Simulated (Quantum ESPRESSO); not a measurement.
# SrCl₂: electron bands

SrCl₂ in the cubic space group Fm3̄m, a = 6.977 Å. The plot shows bands calculated in Quantum ESPRESSO with the PBEsol functional (a plane-wave cutoff of 544 eV and 6 × 6 × 6 k-points). Zero is the top of the valence band.

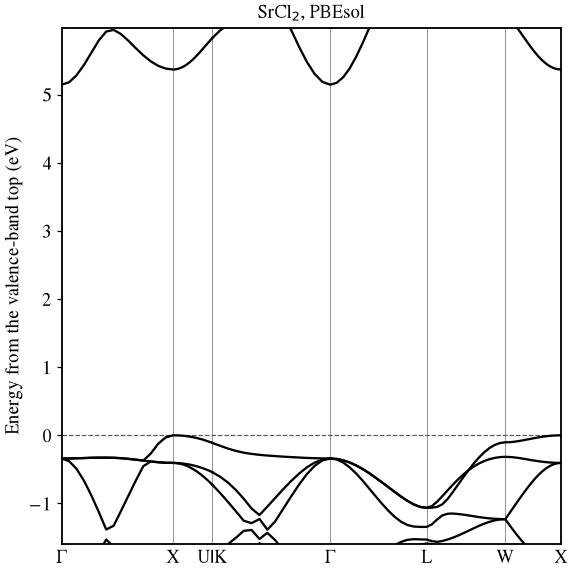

On the lines shown, the highest filled state is at X, the lowest empty one at Γ. That makes an indirect gap of 5.14 eV. Vertical transitions start at 5.37 eV, at X. PBEsol as a rule gives too small a gap, so the measured one is probably larger.

Wall times in the study that this comes from, which may hold more runs than are used here (Quantum ESPRESSO's pw.x, PBEsol, SrCl2, 3 atoms, cutoff 544.2 eV), all on 4 MPI ranks of Arm Neoverse V2, shared host:

| run | k-mesh | wall time |
| --- | --- | --- |
| SCF | 6×6×6 | 4.7 s |
| bands at fixed density | – | 22 s |

Each time is that of one step. Some steps read the files of earlier runs, which need not all be listed here.

[This study's Quantum ESPRESSO runs used version 7.5.]
